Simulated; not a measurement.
**ZrOF2: further runs on a relaxed guess**

Aim: for this structure of ZrOF2, see whether it has a gap, which orbitals make up the states near it and how charge is shared, tighten the relaxation and test it by its phonons.

Method: DFT PBE, scalar-relativistic, plane waves, PAW.

1 further run of the same task is left out (set aside as unsound or not needed).

## (1) The structure to begin with

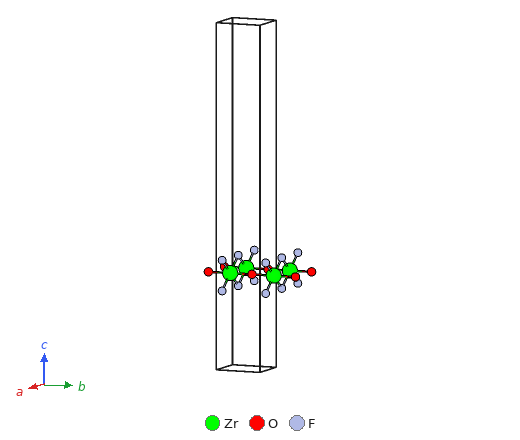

Start, viewed slightly off an axis; zirconium green, oxygen red, fluorine light blue. 2×2×1 cells are drawn. Atoms on the faces are drawn again on the opposite ones.

Structure file:

```
CELL_PARAMETERS angstrom
3.39426 0.00000 0.00000
0.00000 3.97297 0.00000
0.00000 0.00000 29.33458
ATOMIC_POSITIONS crystal
Zr 0.50000 0.50000 0.28976
O 0.50000 0.00000 0.28976
F 0.00000 0.50000 0.33388
F 0.00000 0.50000 0.24564
```

The cell was relaxed beforehand at this level, from a generated guess; it needn't be the stable form of this composition. At a tolerance of 0.02 Å it has layer group pmmm (No. 37); it has 3.37 Å²/atom, an uncorrected energy of -3.41 eV/atom over the elements.

Only a and b are periodic; c spans vacuum, so the box's volume, pressure and space group aren't properties of the sheet.

## (2) Bands, states and charges

File input.yaml:

```yaml
crystal:
  lattice:
    - [3.394262765, 0.0, 0.0]
    - [0.0, 3.9729705773, 0.0]
    - [0.0, 0.0, 29.3345778]
  atoms:
    - { symbol: Zr, position: [0.5, 0.5, 0.2897604342] }
    - { symbol: O, position: [0.5, 0.0, 0.2897604342] }
    - { symbol: F, position: [0.0, 0.5, 0.3338768135] }
    - { symbol: F, position: [0.0, 0.5, 0.2456440548] }
  periodic: [true, true, false]
basis:
  ecutwfc: 420
kpoints:
  mp_grid: { grid: [8, 6, 1] }
  band_path:
    path:
      - [0.0, 0.0, 0.0]
      - [0.5, 0.0, 0.0]
      - [0.5, 0.5, 0.0]
      - [0.0, 0.5, 0.0]
      - [0.0, 0.0, 0.0]
    npoints: 14
hamiltonian:
  xc: pbe
scf:
  occupations: { method: gaussian, width: 0.02 }
  n_extra_bands: 10
output:
  forces: true
  stress: true
  eigenvalues: true
  populations: true
  dos: { projected: true, de: 0.02, nscf_kmesh: { grid: [12, 9, 1] } }
  bader: true
```

Launch:

```sh
> dft run input.yaml --threads 1 --pin off --max-ram 2048MiB --backend cpu --events-out ev --progress --plain --runs-dir out
```

The log of the run:

```text
Warning: RAYON_NUM_THREADS=1 ignored (pool sized by the plan → 1); use --threads N
scf.n_extra_bands = 10 over 16 filled bands (N_el = 32.0): the run solves 26 bands
Engine: dft, aarch64-unknown-linux-gnu
Pseudopotentials: kind: paw
Pseudopotential: Zr, paw, valence charge 12, recommended cutoff 420 eV (normal), Zr.paw
Pseudopotential: O, paw, valence charge 6, recommended cutoff 420 eV (normal), O.paw
Pseudopotential: F, paw, valence charge 7, recommended cutoff 420 eV (normal), F.paw
Functional definition: PBE
  parameter kappa = 0.804
  parameter beta = 0.06672455060314922
  exchange = pbe_x(kappa = kappa, mu = beta*pi^2/3)
  correlation = pbe_c(beta = beta)
Crystal: 4 atoms, lattice volume = 395.586 Å³
Basis set: ecut = 420 eV, 7781 PW (Γ), exchange–correlation on 48×54×400 points (8 copies of the dense FFT grid, shifted against one another)
Bands: 26, of which v1, the nominal top of the filled ones, is band 16 counted from 1 (15 counted from 0)
Symmetry: 8 space group operations
Space group: Pmmm (ITA 47), of the structure as read, at distance tolerance 7.3e-5 Å
k-points: 20 of 48
Non-local potential: Zr, projectors of the file, l = 0: 3, l = 1: 2, l = 2: 2, l = 3: 2
Non-local potential: O, projectors of the file, l = 0: 2, l = 1: 2, l = 2: 1
Non-local potential: F, projectors of the file, l = 0: 2, l = 1: 2, l = 2: 1
PAW form: soft (Blöchl's): semilocal exchange-correlation on the pseudo side does not see the compensation charge
PAW one-centre angular grid: Zr, 590 points (default); XC on 64 Gauss nodes
PAW one-centre angular grid: O, 110 points (default); XC on 64 Gauss nodes
PAW one-centre angular grid: F, 110 points (default); XC on 64 Gauss nodes
Initial density: superposition of atomic densities (neutral atoms: chi_scale 0, normalization atom), corrected by the library's trained network
Initial wavefunctions: pseudopotential atomic-orbital guess
Functional: x = pbe(κ = 0.804, μ = 0.2195149727645171), c = pbe(β = 0.06672455060314922)
SCF iter   1: F=—  HF=-6373.621250 eV  |F-HF|=—  |Δ(HF+E_count)|=         —  Δρ=1.28e-3  dr2=6.19e-3  ethr=1.77e-3  ⟨swp⟩=8.9  Hψ=3152  notcnv=0  defer=5
preconditioner: auto → Resta (q_TF=auto, 1.794 Å⁻¹)  ε∞=1.5  [insulator: Δε(μ)=3.594 eV  Ē_g=11.819 eV  σ=0.020 eV  W_gap=1.00  n_scr=30 (ndim 8)  ℏωp=8.3 eV  f_vac=0.829  D(μ)=0.00/eV (n_scr^D=0)  ε∞_Penn≈1.5  vacuum switching on, ρ_ref=1.0e-2 e/Å³]
SCF iter   2: F=—  HF=-6373.622578 eV  |F-HF|=—  |Δ(HF+E_count)|=   1.33e-3  Δρ=1.01e-3  dr2=3.13e-3  ethr=1.93e-5  ⟨swp⟩=3.6  Hψ=1303  notcnv=0  defer=110
SCF iter   3: F=—  HF=-6373.622348 eV  |F-HF|=—  |Δ(HF+E_count)|=   2.30e-4  Δρ=3.47e-4  dr2=4.37e-4  ethr=9.77e-6  ⟨swp⟩=2.0  Hψ=700  notcnv=0  defer=110
SCF iter   4: F=—  HF=-6373.622826 eV  |F-HF|=—  |Δ(HF+E_count)|=   4.78e-4  Δρ=1.73e-4  dr2=8.64e-5  ethr=1.36e-6  ⟨swp⟩=3.2  Hψ=789  notcnv=0  defer=110
SCF iter   5: F=—  HF=-6373.623017 eV  |F-HF|=—  |Δ(HF+E_count)|=   1.91e-4  Δρ=3.30e-5  dr2=3.04e-6  ethr=2.70e-7  ⟨swp⟩=3.2  Hψ=873  notcnv=0  defer=110
SCF iter   6: F=—  HF=-6373.623019 eV  |F-HF|=—  |Δ(HF+E_count)|=   1.65e-6  Δρ=8.64e-6  dr2=2.09e-7  ethr=9.51e-9  ⟨swp⟩=2.9  Hψ=868  notcnv=0  defer=110
SCF iter   7: F=-6373.623019 eV  HF=-6373.623019 eV  |F-HF|=4.69e-8  |Δ(HF+E_count)|=   2.66e-9  Δρ=3.33e-6  dr2=2.15e-8  ethr=3.13e-10  ⟨swp⟩=19.0  Hψ=3654  notcnv=0
SCF 1 converged in 7 iterations: F = -6373.623019 eV  dr2 = 2.15e-8
NSCF: frozen V_eff on 57 k-points
NSCF: frozen V_eff on 35 k-points
SCF converged after 7 iterations
Free energy (F): -6373.623019 eV
Harris-Foulkes:  -6373.623019 eV  (|F-HF|=4.69e-8)
Internal energy: -6373.623019 eV  (E = F + TS)
E sigma→0 (E₀):  -6373.623019 eV
Fermi energy:    -5.219034 eV
--- Per-component energies (eV) ---
  E_band       = -655.855916
  E_kinetic    = 920.540544
  E_local      = -45330.330660  (includes V_loc(G=0)·N_el)
  E_nonlocal   = 269.731839
  E_hartree    = 22109.903245
  E_xc         = -395.369856
  E_vxc        = -489.794612  (∫ρ·V_xc dr)
  E_paw        = -3511.386013  (= ΣΔE_a)
  E_vpaw       = -245.808330  (= ΣTr[D̂ρ^β])
  E_aug_tail   = 0.006659  (compensation charges beyond the density's cutoff)
  E_ewald      = 19563.281225
  E_smearing   = -0.000000  (= −TS)
  E_closure    = -0.000000  (closes the sum)
  Σ components = -6373.623019   (vs F -6373.623019, Δ=0.00e0)
--- Forces (eV/Å), atoms counted from 1 ---
  atom   1  Zr     0.00000000     0.00000000     0.00000000
  atom   2  O      0.00000000     0.00000000     0.00000000
  atom   3  F      0.00000000     0.00000000     0.00019119
  atom   4  F      0.00000000     0.00000000    -0.00019119
  max |Σ_I F_I| component: 0.00e0 eV/Å
--- 2D stress c σ (N/m, compression-positive) ---
        0.001742       0.000000       0.000000
        0.000000      -0.004959       0.000000
        0.000000       0.000000       0.000000
  P = ½ c Tr σ = -0.0016 N/m
--- Band table (eV; the first three rows and the last of 20) ---
  k-point 0: bands = ["-55.1301", "-33.7084", "-33.1074", "-33.0384", "-29.7324", "-28.7807", "-22.9530", "-12.5130", "-12.3821", "-10.8600", "-10.5811", "-10.5786", "-10.3486", "-7.6986", "-6.9957", "-6.9789", "-3.4630", "-2.8132", "-2.7489", "-1.4032 (-1.4032°)", "-0.5487 (-0.5493°)", "0.1584", "0.3763", "0.5644", "0.7314", "1.3532"]
  k-point 1: bands = ["-55.1288", "-33.7059", "-33.1257", "-33.1052", "-29.7304", "-28.7795", "-22.5919", "-12.5096", "-12.3754", "-10.8555", "-10.7317", "-10.6332", "-10.3420", "-8.1178", "-7.7934", "-7.3598", "-3.3800", "-2.2101", "-2.1737", "-1.1480 (-1.1480°)", "-0.2971 (-0.2976°)", "0.4331", "0.5725", "0.6375", "1.0703", "1.6608"]
  k-point 2: bands = ["-55.1261", "-33.7008", "-33.2915", "-33.1009", "-29.7264", "-28.7772", "-21.7997", "-12.5027", "-12.3648", "-11.0125", "-10.8460", "-10.7399", "-10.3318", "-10.0028", "-7.9483", "-7.9153", "-3.2622", "-1.0598", "-1.0012", "-0.4300 (-0.4300°)", "0.4365 (0.4361°)", "0.5888 (0.5888°)", "1.1926", "1.4188", "1.7432", "2.3583"]
  k-point 19: bands = ["-55.0902", "-34.1450", "-33.3319", "-33.2554", "-29.5854", "-28.5039", "-21.2676", "-12.2224", "-11.7325", "-11.0625", "-11.0512", "-10.8039", "-10.7580", "-10.4319", "-8.7203", "-8.0213", "-2.7992", "-0.8010", "-0.7459", "-0.5565", "3.3218", "3.5560", "3.8275 (3.8276°)", "4.6406", "4.8017", "4.8034"]
  ° read free of the cell's end (the report's vacuum.weakly_bound_levels)
--- Löwdin populations: 4 sites ---
  site symbol       q [e]
     0     Zr     10.3170
     1      O      6.6744
     2      F      7.4413
     3      F      7.4413
  spilling = 0.003940 (of n_electrons = 32.000000)
--- Bader charges: 4 sites ---
  site symbol  charge [e]  shift [e]
     0     Zr      2.6918     0.0014
     1      O     -1.2140     0.0014
     2      F     -0.7389     0.0000
     3      F     -0.7389     0.0000
  estimated error of the sums over rays = 2.5e-4 e
```

Wall time 77 s (1 thread of Arm Neoverse V1, shared host); peak memory 0.66 GiB.

Per atom:

| atom | Löwdin electrons | Bader charge (e) | Bader volume (Å³) |
| --- | --- | --- | --- |
| Zr1 | 10.32 | +2.69 | 11.0 |
| O2 | 6.67 | -1.21 | 18.4 |
| F3 | 7.44 | -0.74 | 16.5 |
| F4 | 7.44 | -0.74 | 16.5 |

bands.tsv at the labelled points (eV, zero at the valence-band top; the bands nearest the gap):

```
point  band 13  band 14  band 15  band 16  band 17  band 18  band 19  band 20
    Γ    -3.37    -0.72    -0.02     0.00     3.51     4.16     4.23     5.57
    X    -3.31    -1.00    -0.46     0.00     3.52     4.05     4.05     6.05
    S    -3.78    -3.46    -1.74    -1.05     4.18     6.17     6.23     6.42
    Y    -3.75    -3.35    -1.17    -1.04     3.76     6.55     6.56     7.30
    Γ    -3.37    -0.72    -0.02     0.00     3.51     4.16     4.23     5.57
```

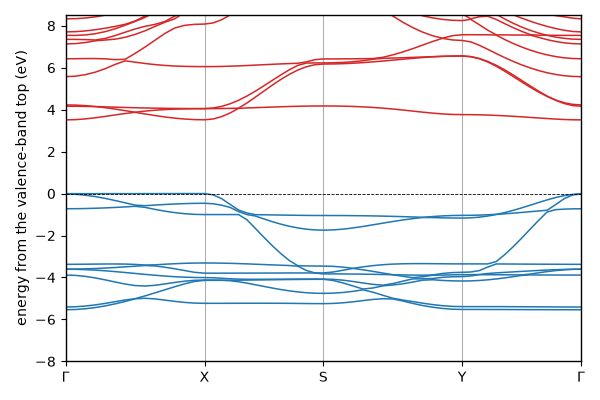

Bands along the path; filled bands blue, empty bands red. Deeper bands lie below the window drawn.

Counts of states by energy window (eV from the valence-band top), total and by projection:

| from | to | total | Zr 4d | O 2p | F 2p |
| --- | --- | --- | --- | --- | --- |
| -5 | -4 | 3.89 | 0.35 | 0.12 | 3.33 |
| -4 | -3 | 5.81 | 0.31 | 0.52 | 4.86 |
| -3 | -2 | 0.37 | 0.06 | 0.27 | 0.01 |
| -2 | -1 | 2.14 | 0.34 | 1.50 | 0.26 |
| -1 | 0 | 2.82 | 0.19 | 2.41 | 0.14 |
| 0 | 1 | 0.01 | 0.00 | 0.01 | 0.00 |
| 1 | 2 | 0.00 | 0.00 | 0.00 | 0.00 |
| 2 | 3 | 0.00 | 0.00 | 0.00 | 0.00 |
| 3 | 4 | 1.48 | 1.24 | 0.01 | 0.13 |
| 4 | 5 | 2.34 | 2.04 | 0.11 | 0.13 |
| 5 | 6 | 1.42 | 0.88 | 0.25 | 0.05 |
| 6 | 7 | 3.22 | 1.78 | 0.28 | 0.20 |
| 7 | 8 | 2.58 | 0.60 | 0.01 | 0.16 |

The solved bands begin to run out at 8.3 eV, so nothing above is shown.

Below -5 eV lie 17 or so more states.

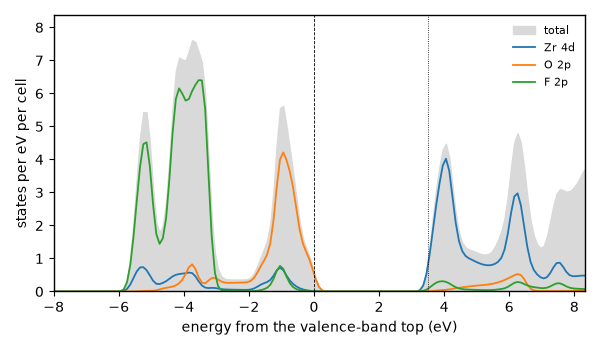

Total and projected density of states, smoothed over about 0.40 eV. The dotted line marks the lowest empty level found on the path.

## (3) Changing settings: hubbard.sites [{species: Zr, l: d, u_eff: 8.0}], hubbard.double_counting fll

File input.yaml:

```yaml
crystal:
  lattice:
    - [3.394262765, 0.0, 0.0]
    - [0.0, 3.9729705773, 0.0]
    - [0.0, 0.0, 29.3345778]
  atoms:
    - { symbol: Zr, position: [0.5, 0.5, 0.2897604342] }
    - { symbol: O, position: [0.5, 0.0, 0.2897604342] }
    - { symbol: F, position: [0.0, 0.5, 0.3338768135] }
    - { symbol: F, position: [0.0, 0.5, 0.2456440548] }
  periodic: [true, true, false]
basis:
  ecutwfc: 420
kpoints:
  mp_grid: { grid: [8, 6, 1] }
hamiltonian:
  xc: pbe
  hubbard: { sites: [{ species: Zr, l: d, u_eff: 8.0 }], double_counting: fll }
scf:
  occupations: { method: gaussian, width: 0.02 }
output:
  forces: true
  eigenvalues: true
  stress: true
```

Launch:

```sh
> dft run input.yaml --threads 1 --pin off --max-ram 2048MiB --backend cpu --events-out ev --progress --plain --runs-dir out
```

The log of the run (excerpt; [...] marks lines left out):

```text
Warning: RAYON_NUM_THREADS=1 ignored (pool sized by the plan → 1); use --threads N
Zr: projections on atomic orbitals take those of the free atom [Ar 3d10] 4s2 4p6 4d2 5s2, of charge +0.00 (hamiltonian.pseudopotentials.projection_atoms); the dataset's partial waves leave at most 4.4e-6 of an orbital's norm unspanned inside its sphere
O: projections on atomic orbitals take those of the free atom [He] 2s2 2p4, of charge +0.00 (hamiltonian.pseudopotentials.projection_atoms); the dataset's partial waves leave at most 1.9e-8 of an orbital's norm unspanned inside its sphere
F: projections on atomic orbitals take those of the free atom [He] 2s2 2p5, of charge +0.00 (hamiltonian.pseudopotentials.projection_atoms); the dataset's partial waves leave at most 1.6e-8 of an orbital's norm unspanned inside its sphere
[...]
Pseudopotentials: kind: paw
[...]
SCF iter  11: F=-6367.790944 eV  HF=-6367.790944 eV  |F-HF|=3.40e-9  |Δ(HF+E_count)|=   5.59e-8  Δρ=1.05e-6  dr2=4.22e-9  ethr=3.13e-10  ⟨swp⟩=9.0  Hψ=2513  notcnv=0
[...]
SCF converged after 11 iterations
Free energy (F): -6367.790944 eV
[...]
E sigma→0 (E₀):  -6367.790944 eV
Fermi energy:    -4.210241 eV
[...]
--- Forces (eV/Å), atoms counted from 1 ---
  atom   1  Zr     0.00000000     0.00000000     0.00000000
  atom   2  O     -0.00000000     0.00000000     0.00000000
  atom   3  F      0.00000000     0.00000000     0.31834152
  atom   4  F      0.00000000     0.00000000    -0.31834152
[...]
--- 2D stress c σ (N/m, compression-positive) ---
        3.844178       0.000000       0.000000
        0.000000       2.087009       0.000000
        0.000000       0.000000       0.000000
  P = ½ c Tr σ = 2.9656 N/m
--- Band table (eV; the first three rows and the last of 20) ---
[... band rows left out ...]
[...]
  the weakly bound empty levels are not read free of the cell's end (hubbard_term)
Occupation matrices written to <dir>
```

Run time: 17 s. Hardware: 1 thread of Arm Neoverse V1, shared host; peak memory 0.64 GiB.

| run | ending | energy change | gap (eV) | force (eV/Å) | cycles | time |
| --- | --- | --- | --- | --- | --- | --- |
| step 2 | converged | 0 | 3.51 | 0.00 | 7 | 77 s |
| variant | converged | +1.46 eV/atom (U changed: no physical gain or loss) | 4.54 | 0.32 | 11 | 17 s |

Changing the Hubbard U moves the energy by +1.46 eV/atom, and the gap on the mesh goes from 3.51 to 4.54 eV and the largest force goes from 0.00 to 0.32 eV/Å. The U term adds an energy of its own, so the shift says nothing about which run is better. U shifts the shell's levels, filled ones down and empty ones up, which widens the gap here.

## (4) Tight relaxation for the response runs, on the response runs' mesh and smearing

File input.yaml:

```yaml
crystal:
  lattice:
    - [3.394262765, 0.0, 0.0]
    - [0.0, 3.9729705773, 0.0]
    - [0.0, 0.0, 29.3345778]
  atoms:
    - { symbol: Zr, position: [0.5, 0.5, 0.2897604342] }
    - { symbol: O, position: [0.5, 0.0, 0.2897604342] }
    - { symbol: F, position: [0.0, 0.5, 0.3338768135] }
    - { symbol: F, position: [0.0, 0.5, 0.2456440548] }
  periodic: [true, true, false]
basis:
  ecutwfc: 420
kpoints:
  mp_grid: { grid: [8, 6, 1] }
hamiltonian:
  xc: pbe
scf:
  occupations: { method: fixed }
output:
  forces: true
  stress: true
  eigenvalues: true
  write_density: true
  write_potential: true
  elf: true
  volumetric_format: npy
relax:
  adjacent_minimum: "off"
  f_tol: 0.001
  max_steps: 60
  cell: { stress_2d_tol: 0.005 }
```

Launch:

```sh
> dft run input.yaml --threads 1 --pin off --max-ram 2048MiB --backend cpu --events-out ev --progress --plain --runs-dir out
```

The log of the run (excerpt; [...] marks lines left out):

```text
Warning: RAYON_NUM_THREADS=1 ignored (pool sized by the plan → 1); use --threads N
[...]
Pseudopotentials: kind: paw
Pseudopotential: Zr, paw, valence charge 12, recommended cutoff 420 eV (normal), Zr.paw
Pseudopotential: O, paw, valence charge 6, recommended cutoff 420 eV (normal), O.paw
Pseudopotential: F, paw, valence charge 7, recommended cutoff 420 eV (normal), F.paw
Functional definition: PBE
[...]
Crystal: 4 atoms, lattice volume = 395.586 Å³
Basis set: ecut = 420 eV, 7781 PW (Γ), exchange–correlation on 48×54×400 points (8 copies of the dense FFT grid, shifted against one another)
Bands: 20, of which v1, the nominal top of the filled ones, is band 16 counted from 1 (15 counted from 0)
Symmetry: 8 space group operations
Space group: Pmmm (ITA 47), of the structure as read, at distance tolerance 7.3e-5 Å
k-points: 20 of 48
[...]
SCF iter   1: F=—  HF=-6373.621390 eV  |F-HF|=—  |Δ(HF+E_count)|=         —  Δρ=1.29e-3  dr2=6.23e-3  ethr=1.77e-3  ⟨swp⟩=6.0  Hψ=2081  notcnv=0  defer=26
[...]
WARN: The output density's exchange-correlation potential varies sharply where the density is thin. Do not read a vacuum level from v_tot or v_xc, or from such a field of the output density. On a cell that repeats whose density bears no net charge and no dipole along the vacuum's axis use [...]
E sigma→0 (E₀):  -6373.623019 eV
Fermi energy:    -6.974947 eV
[...]
--- Forces (eV/Å), atoms counted from 1 ---
  atom   1  Zr     0.00000000     0.00000000     0.00000000
  atom   2  O      0.00000000     0.00000000     0.00000000
  atom   3  F      0.00000000     0.00000000     0.00029467
  atom   4  F      0.00000000     0.00000000    -0.00029467
[...]
--- 2D stress c σ (N/m, compression-positive) ---
        0.001952       0.000000       0.000000
        0.000000      -0.004593       0.000000
        0.000000       0.000000       0.000000
  P = ½ c Tr σ = -0.0013 N/m
--- Band table (eV; the first three rows and the last of 20) ---
[... band rows left out ...]
[...]
--- Relaxed structure (1 steps of the walk, 1 accepted, 1 SCFs on fresh bases) ---
  F+E_penalty+E_count = -6373.62301885 eV   max|allowed force component| = 2.947e-4 eV/Å   (the final SCF, on the basis selected at the relaxed cell)
  cell:  # Å, volume = 395.5858 Å³
    - [3.394262765, 0.0, 0.0]
    - [0.0, 3.9729705773, 0.0]
    - [0.0, 0.0, 29.3345778]
  atoms:
    - { symbol: Zr, position: [0.5, 0.5, 0.289760434175] }
    - { symbol: O, position: [0.5, 0.0, 0.289760434175] }
    - { symbol: F, position: [0.0, 0.5, 0.33387681352500004] }
    - { symbol: F, position: [0.0, 0.5, 0.245644054825] }
```

It took 31 s on 1 thread of Arm Neoverse V1, shared host; peak memory 0.57 GiB.

Relaxation path:

| step | energy from step 1 (eV/cell) | largest force component (eV/Å) | area (Å²) |
| --- | --- | --- | --- |
| 1 | 0.0000 | 0.0003 | 13.485 |
| 2 | 0.0000 | 0.0003 | 13.485 |

Step 1 is the start. The plane-wave basis is chosen anew at step 2, where the geometry repeats and the energy can jump.

|  | before | after |
| --- | --- | --- |
| a (Å) | 3.394 | 3.394 |
| b (Å) | 3.973 | 3.973 |
| γ (°) | 90.0 | 90.0 |
| area (Å²/atom) | 3.37 | 3.37 |
| thickness between outermost nuclei (Å) | 2.59 | 2.59 |
| shortest distance (Å) | 1.986 | 1.986 |
| layer group | pmmm (No. 37) | pmmm (No. 37) |

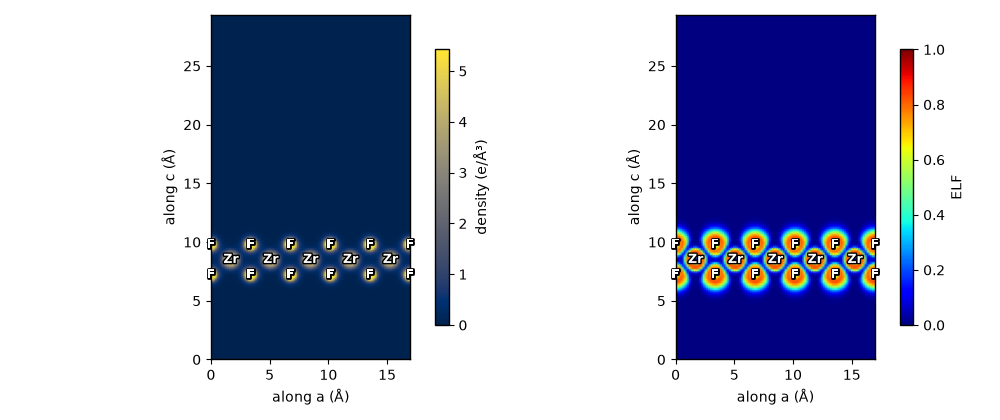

Density (left) and ELF (right) in a lattice plane of the grid's cell (edges 3.39 and 29.33 Å, at 0.500 of the third edge), which holds Zr and F. Only atoms in the plane are labelled; the density scale stops at 5.42 e/Å³. Both are smooth fields of the valence electrons: close to the nuclei they are not physical.

The highest ELF values outside the cores: 0.83 in the shell around F, 0.6 Å from F; 0.83 in the shell around O, 0.6 Å from O.

(Continued in part 2 of 2.)
